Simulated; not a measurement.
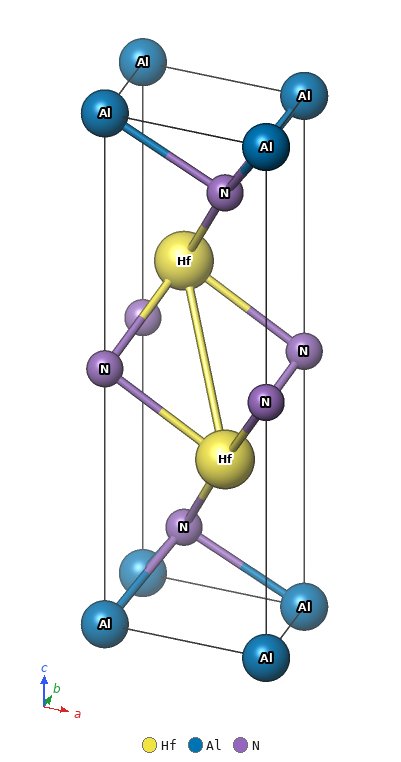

Structure drawing (ball-and-stick), viewed slightly off an axis. The conventional unit cell is outlined; an atom on or near a face, edge or corner is repeated at each equivalent position. Cell: a = 3.11 Å, b = 3.11 Å, c = 7.74 Å, α = 90.00°, β = 90.00°, γ = 120.00°.

Source of the structure: a structure type filled with these elements by a generator (whether the compound takes this form wasn't checked). Earlier steps of the study may have refined or changed the cell and positions. A calculation with the program used it as input.

Explain the picture.

Answer. It has the composition Hf₂AlN₃. Its lattice is primitive hexagonal, its space group P-3m1 (No. 164). Counting shared atoms by their share gives 2 Hf, 1 Al, 3 N, or 6 atoms. The neighbours of Al are six N in a distorted octahedral arrangement at about 2.1 Å. N takes two kinds of site: 2d with three Hf and three Al in a distorted octahedral arrangement (about 2.3 Å to Hf, 2.1 Å to Al); 1b with six Hf in an octahedral arrangement at about 2.2 Å. Not all metal-metal contacts are counted. The bonds build a three-dimensional framework.

Electronic-structure method: DFT PBE, scalar-relativistic, plane waves, PAW. Parameters: a kinetic-energy cutoff of 420 eV, k-point mesh 12×12×6, Gaussian smearing of 0.1 eV, no spin polarisation.

How large a gap does the method give, if there is one?

Answer. A metal: bands cross the Fermi level.

How charged are the atoms, by the Bader scheme?

Answer. Hf +1.91 e; Al +2.45 e; N -2.15 to -1.96 e.

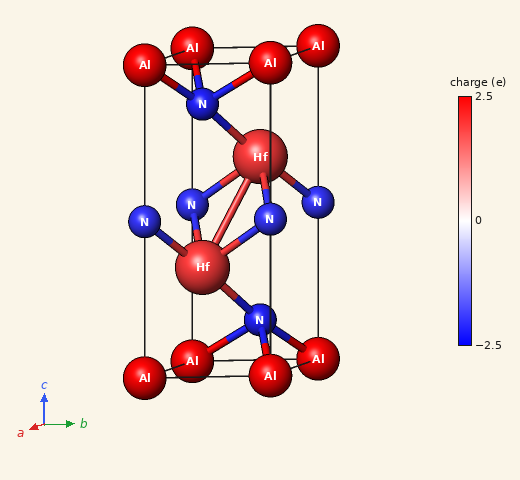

The atoms coloured by those charges. The run's cell of 6 atoms is drawn.

Do the forces and the stress vanish for this geometry?

Answer. Yes. The largest force is 0.01 eV/Å. The pressure is 0.0 GPa, close to zero.

Timing: the PBE single point behind this (6 atoms in its input) took 1.9 min (wall time) on one thread of Intel Xeon Platinum 8259CL (Skylake/Cascade Lake), with a peak memory of 0.69 GiB. The command was `dft run input.yaml --threads 1 --pin off --max-ram 2560MiB --backend cpu --events-out ev --progress --plain --runs-dir out`. The host was shared, so the time is rough. The program was a development build.
